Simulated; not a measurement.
Single-point calculation, with input and output: WTe₂ (charge +1)

The run: single-point calculation of WTe₂, charge +1, multiplicity 2. Method and program: ROKS LC-wPBE/def2-SVPD.

The geometry comes from this level: r2SCAN-D4/def2-TZVP. Figures and captions count atoms from 1; the log counts them from 0 in places.

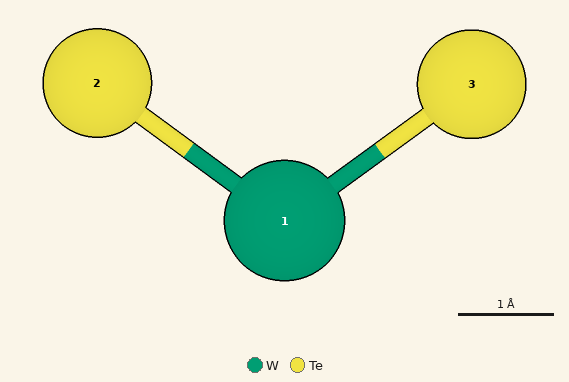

*The structure (ball-and-stick view, seen on its broad side; atoms are numbered from 1 in the order of the input). Sticks mark near contacts.*

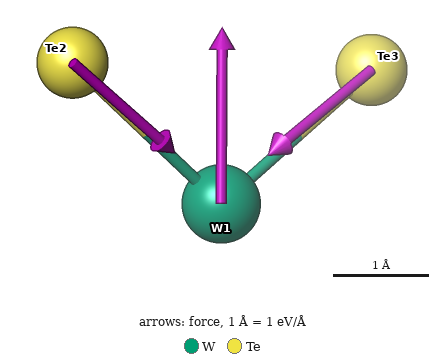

*Forces on the atoms as pink arrows (ball-and-stick view, seen at a tilt; atoms are numbered from 1 in the order of the input).*

The largest act on W1 (1.87 eV/Å); Te2, Te3 (1.65 eV/Å). The geometry is not a stationary point of this energy.

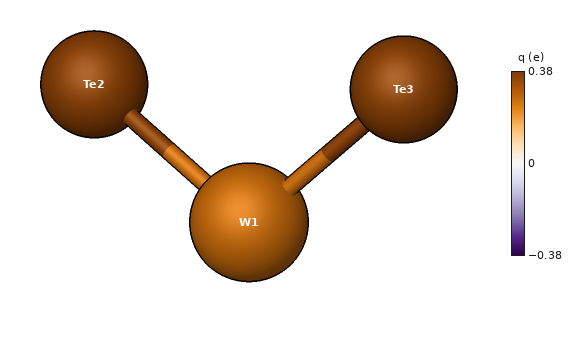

*Mulliken charges, as the colour of each atom (ball-and-stick view, seen at a tilt; atoms are numbered from 1 in the order of the input).*

By element: W +0.27 and Te +0.36 e.

The input and output of the run follow.

## Input file
```yaml
crystal:
  periodic: [false, false, false]
  atoms:
    - {symbol: W, position_ang: [-0.698067, 0.610397, -0.268788]}
    - {symbol: Te, position_ang: [-0.323289, -0.258403, 1.986752]}
    - {symbol: Te, position_ang: [1.021366, -0.351995, -1.717954]}
basis:
  gaussian: {orbitals: def2-SVPD}
total_charge: 1
magnetization: {spin_polarized: false, initial_magnetization: 1}
hamiltonian: {xc: {name: LC-wPBE}}
scf: {lower_state_search: off}
output: {forces: true}
```

Launched with:
```bash
dft run in.yaml --threads 4 --pin off --events-out ev --progress --plain --max-ram 3916MiB
```

## Output
```
Functional definition: LC-wPBE
  name "LC-wPBE"
  cite "Vydrov & Scuseria, J. Chem. Phys. 125, 234109 (2006) doi:10.1063/1.2409292"
  cite "Heyd & Scuseria, J. Chem. Phys. 120, 7274 (2004) doi:10.1063/1.1668634"
  cite "Ernzerhof & Perdew, J. Chem. Phys. 109, 3313 (1998) doi:10.1063/1.476928"
  cite "Perdew, Burke & Ernzerhof, Phys. Rev. Lett. 77, 3865 (1996) doi:10.1103/PhysRevLett.77.3865"
  parent pbe
  parameter omega = 0.4/bohr
  exchange = pbe_x_sr(omega) + exact_x_lr(omega)
  correlation = pbe_c
these checks for a lower state are left out or cut short: stability, starts, cluster_reference, orbital_swaps, neighbouring_geometries, increment
1076 factors; their error is unknown
462 factors; integrals over basis functions are off by at most 3.9e-5 eV
mean field evaluation 1: about -16403.5074 eV, gradient 2.0e1 eV
mean field evaluation 2: about -16402.6588 eV, gradient 3.0e1 eV
mean field evaluation 4: about -16404.7695 eV, gradient 3.2e0 eV
mean field evaluation 8: about -16404.8152 eV, gradient 2.1e-1 eV
mean field evaluation 16: about -16404.7929 eV, gradient 1.2e-3 eV
mean field evaluation 32: about -16404.7929 eV, gradient 1.3e-6 eV
mean field -16404.79294110 eV, -602.8650210174 hartree, gradient 1.3e-6 eV, S^2 0.750000; 0 other end points of the search recorded, 0 dependent functions left out
the calculation of the forces begins
reference -16404.79294111 eV, -602.8650210176 hartree; 31, 30 occupied and 74, 75 virtual orbitals, 1076 factors
Total energy: -16404.79294111 eV, -602.8650210176 hartree
Atom 0 at    -0.698067     0.610397    -0.268788 Å, force     1.349661    -1.180152     0.519685 eV/Å
Atom 1 at    -0.323289    -0.258403     1.986752 Å, force    -0.209039     0.557656    -1.543162 eV/Å
Atom 2 at     1.021366    -0.351995    -1.717954 Å, force    -1.140622     0.622497     1.023476 eV/Å
Dipole moment:    -0.419965     0.367220    -0.161707 e Å
Checks for a lower state left out: stability, starts, cluster_reference, orbital_swaps, neighbouring_geometries, increment
```

## Summary

```csv
quantity,value
outcome,converged
total energy,−16404.7929 eV
⟨S²⟩,0.750
largest force (length of the vector),1.867 eV/Å
hardware,"4 threads of Arm Neoverse V1, 23 GiB of memory available, shared host"
wall time,2.5 s (CPU time 9.2 s)
peak memory,0.33 GiB
```
